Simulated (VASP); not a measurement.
# A vacancy on the Hf site in HfB2, part 2 of 4

Wanted: what a vacancy on the Hf site costs in HfB2 and how the lattice relaxes round it. The start is a cell from a database of measured crystal structures.

VASP 6.6.1, plane waves and PAW; the level of theory is named at each step.

So far. Step 2 (The host at zero pressure): The run ended after 5 ionic steps, 0.032 eV below its first step, once forces and stress met EDIFFG = -0.02.

### 3. The supercell without the defect

Level of this step: LDA; plane waves and PAW (Hf, B) (VASP).

System of this step: HfB2. The structure is hexagonal, space group P6/mmm (No. 191). The conventional cell has a = 3.105 Å, b = 3.105 Å, c = 3.433 Å, α = 90.00°, β = 90.00°, γ = 120.00°. Nearest to Hf lie 12 B at 2.48 Å. Nearest to B lie 3 B at 1.79 Å and 6 Hf at 2.48 Å. Farther neighbours are not listed.

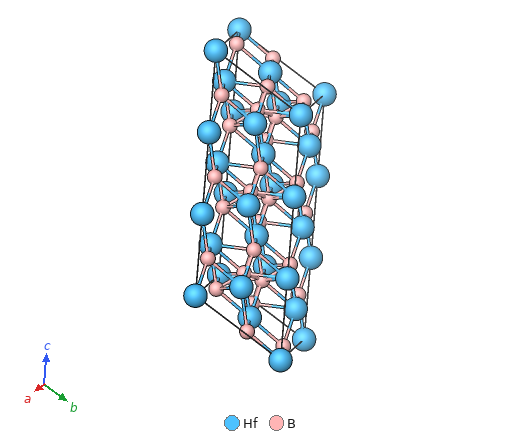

The cell of this step (hafnium blue, boron pink). Some periodic images of atoms are drawn too.

The same cell, mesh and cutoff without the defect give the energy to subtract and, in a gapped host, the band edges to count from, so that most errors cancel.

The input, INCAR:

```
SYSTEM = HfB2
PREC = Normal
ENCUT = 320
EDIFF = 1E-05
NELM = 120
ISMEAR = 1
SIGMA = 0.2
LREAL = Auto
ALGO = Fast
GGA = CA
NBANDS = 88
LASPH = .TRUE.
LORBIT = 11
LWAVE = .FALSE.
LCHARG = .FALSE.
KPAR = 4
```

The input, POSCAR:

```
HfB2
1.0
   -4.6568289577      2.6886214523      3.4333544687
    4.6568289577     -2.6886214523      3.4333544687
    4.6568289579      8.0658643569    -10.3000634061
Hf B
12 24
Direct
    0.0000000000      0.0000000000      0.0000000000
    0.5000000000      0.5000000000      0.0000000000
    0.5000000000      0.0000000000      0.1666666667
    0.0000000000      0.5000000000      0.1666666667
    0.0000000000      0.0000000000      0.3333333333
    0.5000000000      0.5000000000      0.3333333333
    0.5000000000      0.0000000000      0.5000000000
    0.0000000000      0.5000000000      0.5000000000
    0.0000000000      0.0000000000      0.6666666667
    0.5000000000      0.5000000000      0.6666666667
    0.5000000000      0.0000000000      0.8333333333
    0.0000000000      0.5000000000      0.8333333333
    0.4166666666      0.5833333333      0.1666666667
    0.9166666666      0.0833333334      0.1666666667
    0.9166666666      0.5833333334      0.3333333333
    0.4166666666      0.0833333334      0.3333333333
    0.4166666666      0.5833333333      0.5000000000
    0.9166666666      0.0833333334      0.5000000000
    0.9166666666      0.5833333333      0.6666666667
    0.4166666666      0.0833333334      0.6666666667
    0.4166666666      0.5833333333      0.8333333333
    0.9166666666      0.0833333333      0.8333333333
    0.9166666666      0.5833333334      0.0000000000
    0.4166666666      0.0833333333      0.0000000000
    0.5833333333      0.4166666666      0.1666666667
    0.0833333333      0.9166666666      0.1666666667
    0.0833333333      0.4166666666      0.3333333333
    0.5833333333      0.9166666666      0.3333333333
    0.5833333333      0.4166666666      0.5000000000
    0.0833333333      0.9166666666      0.5000000000
    0.0833333333      0.4166666666      0.6666666667
    0.5833333333      0.9166666666      0.6666666667
    0.5833333333      0.4166666666      0.8333333333
    0.0833333333      0.9166666666      0.8333333333
    0.0833333333      0.4166666666      0.0000000000
    0.5833333333      0.9166666666      0.0000000000
```

The input, KPOINTS:

```
Automatic mesh
0
Gamma
5 5 5
0 0 0
```

The projector-augmented-wave data sets are Hf and B (LDA family, release 64).

Started as:

```
mpirun -np 4 vasp_std
```

Output:

```text
[banner, memory and clock lines left out]
running    4 mpi-ranks, on    1 nodes
 distrk:  each k-point on    1 cores,    4 groups
 distr:  one band on    1 cores,    1 groups

 POSCAR found type information on POSCAR HfB
 POSCAR found :  2 types and      36 ions
 LDA part: xc-table for (Slater(with rela. corr.)+CA(PZ))
 , standard interpolation
 POSCAR, INCAR and KPOINTS ok, starting setup
 FFT: planning ... GRIDC
 FFT: planning ... GRID_SOFT
 FFT: planning ... GRID
 WAVECAR not read
 entering main loop
       N       E                     dE             d eps       ncg     rms          rms(c)
DAV:   1     0.885521678681E+02    0.88552E+02   -0.38187E+04  4752   0.813E+02
DAV:   2    -0.357577479365E+03   -0.44613E+03   -0.42799E+03  6080   0.174E+02
DAV:   3    -0.378704892440E+03   -0.21127E+02   -0.20803E+02  6064   0.368E+01
DAV:   4    -0.379017937168E+03   -0.31304E+00   -0.31185E+00  6032   0.472E+00
DAV:   5    -0.379023491144E+03   -0.55540E-02   -0.55480E-02  5992   0.585E-01    0.770E+01
RMM:   6    -0.350254113233E+03    0.28769E+02   -0.61445E+01  5138   0.156E+01    0.434E+01
RMM:   7    -0.350145328973E+03    0.10878E+00   -0.62717E+01  5318   0.150E+01    0.629E+00
RMM:   8    -0.348383139676E+03    0.17622E+01   -0.14479E+01  4881   0.843E+00    0.486E+00
RMM:   9    -0.348285373597E+03    0.97766E-01   -0.73190E-01  5408   0.268E+00    0.882E-01
RMM:  10    -0.348297661199E+03   -0.12288E-01   -0.15920E-01  5710   0.883E-01    0.742E-01
RMM:  11    -0.348296121526E+03    0.15397E-02   -0.22067E-02  5738   0.339E-01    0.476E-01
RMM:  12    -0.348293904333E+03    0.22172E-02   -0.93653E-03  5680   0.207E-01    0.138E-01
RMM:  13    -0.348294009065E+03   -0.10473E-03   -0.41040E-03  5735   0.134E-01    0.615E-02
RMM:  14    -0.348294064788E+03   -0.55723E-04   -0.53066E-04  5898   0.541E-02    0.858E-02
RMM:  15    -0.348294055917E+03    0.88709E-05   -0.10723E-04  5227   0.208E-02    0.116E-01
RMM:  16    -0.348294053196E+03    0.27216E-05   -0.16929E-05  3726   0.882E-03
   1 F= -.34829405E+03 E0= -.34829702E+03  d E =0.889523E-02
```

Wall time 60 s (4 MPI ranks of Intel Xeon 6975P-C (Granite Rapids), shared host); peak memory 1.4 GiB; 3.5 min of CPU time.

OUTCAR, selected parts (step 3):

```text
  LATTYP: Found a face centered orthorhombic cell.
 ALAT       =     6.8667089374
 B/A-ratio  =     1.5661776125
 C/A-ratio  =     2.7126991985

 Subroutine GETGRP returns: Found  8 space group operations
 (whereof  8 operations were pure point group operations)

The static configuration has the point symmetry D_2h.

 Found     27 irreducible k-points:

   k-points           NKPTS =     27   k-points in BZ     NKDIM =     27   number of bands    NBANDS=     88

   dimension x,y,z NGX =    28 NGY =   28 NGZ =   64
   dimension x,y,z NGXF=    56 NGYF=   56 NGZF=  128

   ENCUT  =  320.0 eV  23.52 Ry    4.85 a.u.   9.31  9.31 20.25*2*pi/ulx,y,z

   NELECT =     120.0000    total number of electrons

 E-fermi :   8.3614

 k-point     1 :       0.0000    0.0000    0.0000
  band No.  band energies     occupation
    ...
     56       6.0937      2.00000
     57       6.0937      2.00000
     58       6.0937      2.00000
     59       6.9254      2.00000
     60       6.9254      2.00000
     61       9.9083     -0.00000
     62       9.9083     -0.00000
     63       9.9207     -0.00000
     64       9.9208     -0.00000
     65      10.0809     -0.00000
    ...

 k-point     2 :       0.2000    0.0000    0.0000
  band No.  band energies     occupation
    ...
     56       6.4155      2.00000
     57       6.5190      2.00000
     58       6.5655      2.00000
     59       7.0913      2.00000
     60       7.1728      2.00000
     61       8.6471     -0.06135
     62       9.3212     -0.00000
     63       9.3218     -0.00000
     64       9.3375     -0.00000
     65       9.7861     -0.00000
    ...

  Total       -1.9368000     -1.9132917     -1.6570573      0.0203587     -0.0000000     -0.0000000
  in kB       -9.0233286     -8.9138064     -7.7200395      0.0948490     -0.0000000     -0.0000000
  external PRESSURE =      -8.5523915 kB  Pullay stress =       0.0000000 kB

  energy-cutoff  :      320.00
  volume of cell :      343.90
      direct lattice vectors                 reciprocal lattice vectors
    -4.656828958  2.688621452  3.433354469    -0.000000000  0.185968910  0.145630171
     4.656828958 -2.688621452  3.433354469     0.161053800  0.092984455  0.145630171
     4.656828958  8.065864357-10.300063406     0.053684600  0.092984455  0.000000000

 POSITION                                       TOTAL-FORCE (eV/Angst)
 -----------------------------------------------------------------------------------
      0.00000      0.00000      0.00000         0.000000     -0.000000      0.000000
      0.00000      0.00000      3.43335         0.000000     -0.000000      0.000000
     -1.55228      2.68862     -0.00000         0.000000     -0.000000      0.000000
      3.10455      0.00000     -0.00000         0.000000     -0.000000      0.000000
      1.55228      2.68862     -3.43335         0.000000     -0.000000      0.000000
      1.55228      2.68862      0.00000         0.000000     -0.000000      0.000000
      0.00000      5.37724     -3.43335         0.000000     -0.000000      0.000000
      4.65683      2.68862     -3.43335         0.000000     -0.000000      0.000000
      3.10455      5.37724     -6.86671         0.000000     -0.000000      0.000000
      3.10455      5.37724     -3.43335         0.000000     -0.000000      0.000000
      1.55228      8.06586     -6.86671         0.000000     -0.000000      0.000000
      6.20911      5.37724     -6.86671         0.000000     -0.000000      0.000000
      1.55228      0.89621      1.71668        -0.018190      0.010502      0.000000
     -3.10455      3.58483      1.71668        -0.018190      0.010502      0.000000
      0.00000      3.58483      1.71668        -0.018190      0.010502      0.000000
      0.00000      3.58483     -1.71668        -0.018190      0.010502      0.000000
      3.10455      3.58483     -1.71668        -0.018190      0.010502     -0.000000
     -1.55228      6.27345     -1.71668        -0.018190      0.010502     -0.000000
      1.55228      6.27345     -1.71668        -0.018190      0.010502      0.000000
      1.55228      6.27345     -5.15003        -0.018190      0.010502     -0.000000
      4.65683      6.27345     -5.15003        -0.018190      0.010502      0.000000
      0.00000      8.96207     -5.15003        -0.018190      0.010502     -0.000000
     -1.55228      0.89621      5.15003        -0.018190      0.010502     -0.000000
     -1.55228      0.89621      1.71668        -0.018190      0.010502     -0.000000
      0.00000      1.79241      1.71668         0.018190     -0.010502      0.000000
      4.65683     -0.89621      1.71668         0.018190     -0.010502     -0.000000
      3.10455      1.79241     -1.71668         0.018190     -0.010502     -0.000000
      3.10455      1.79241      1.71668         0.018190     -0.010502      0.000000
      1.55228      4.48104     -1.71668         0.018190     -0.010502      0.000000
      6.20911      1.79241     -1.71668         0.018190     -0.010502     -0.000000
      4.65683      4.48104     -5.15003         0.018190     -0.010502     -0.000000
      4.65683      4.48104     -1.71668         0.018190     -0.010502     -0.000000
      3.10455      7.16966     -5.15003         0.018190     -0.010502      0.000000
      7.76138      4.48104     -5.15003         0.018190     -0.010502     -0.000000
      1.55228     -0.89621      1.71668         0.018190     -0.010502     -0.000000
      1.55228     -0.89621      5.15003         0.018190     -0.010502      0.000000
 -----------------------------------------------------------------------------------
    total drift:                               -0.000000      0.000000      0.000001

  FREE ENERGIE OF THE ION-ELECTRON SYSTEM (eV)
  ---------------------------------------------------
  free  energy   TOTEN  =      -348.2940531958 eV

  energy  without entropy=     -348.3029484256  energy(sigma->0) =     -348.29701827

 total charge
# of ion       s       p       d       tot
------------------------------------------
    1        0.485   0.759   2.644   3.888
    2        0.485   0.759   2.644   3.888
    3        0.485   0.759   2.644   3.888
    4        0.485   0.759   2.644   3.888
    5        0.485   0.759   2.644   3.888
    6        0.485   0.759   2.644   3.888
    7        0.485   0.759   2.644   3.888
    8        0.485   0.759   2.644   3.888
    9        0.485   0.759   2.644   3.888
   10        0.485   0.759   2.644   3.888
   11        0.485   0.759   2.644   3.888
   12        0.485   0.759   2.644   3.888
   13        0.672   1.326   0.000   1.998
   14        0.672   1.326   0.000   1.998
   15        0.672   1.326   0.000   1.998
   16        0.672   1.326   0.000   1.998
   17        0.672   1.326   0.000   1.998
   18        0.672   1.326   0.000   1.998
   19        0.672   1.326   0.000   1.998
   20        0.672   1.326   0.000   1.998
   21        0.672   1.326   0.000   1.998
   22        0.672   1.326   0.000   1.998
   23        0.672   1.326   0.000   1.998
   24        0.672   1.326   0.000   1.998
   25        0.672   1.326   0.000   1.998
   26        0.672   1.326   0.000   1.998
   27        0.672   1.326   0.000   1.998
   28        0.672   1.326   0.000   1.998
   29        0.672   1.326   0.000   1.998
   30        0.672   1.326   0.000   1.998
   31        0.672   1.326   0.000   1.998
   32        0.672   1.326   0.000   1.998
   33        0.672   1.326   0.000   1.998
   34        0.672   1.326   0.000   1.998
   35        0.672   1.326   0.000   1.998
   36        0.672   1.326   0.000   1.998
--------------------------------------------------
tot         21.952  40.921  31.729  94.602

[... 7 further parts left out ...]
```

This step gave:

```
electronic cycles       : 16
electrons               : 120
free energy (TOTEN)     : -348.2941 eV
energy at zero smearing : -348.2970 eV
Fermi energy            : 8.361 eV
```

The host is treated as a metal, as its relaxation found a gap under 0.3 eV or none, and only the neutral defect is run.

[end of part 2 of 4]

[Lines on the potential files, build, host, timing and source positions are cut from VASP's logs without a mark.]

[Logs are printed without paths, hosts, clocks, repeated set-up lines and the standing remarks that a program may print on its own settings, such as how far it seeks lower states.]

[Hosts, paths, dates, database ids (printed as entryN), source tags and the programs' standing remarks are cut or masked in the printed files.]

[Runs that stopped without an error message from VASP are left out.]

[In band tables of VASP the shares of atoms and orbitals are scaled to a sum of 1 inside the atoms' spheres.]
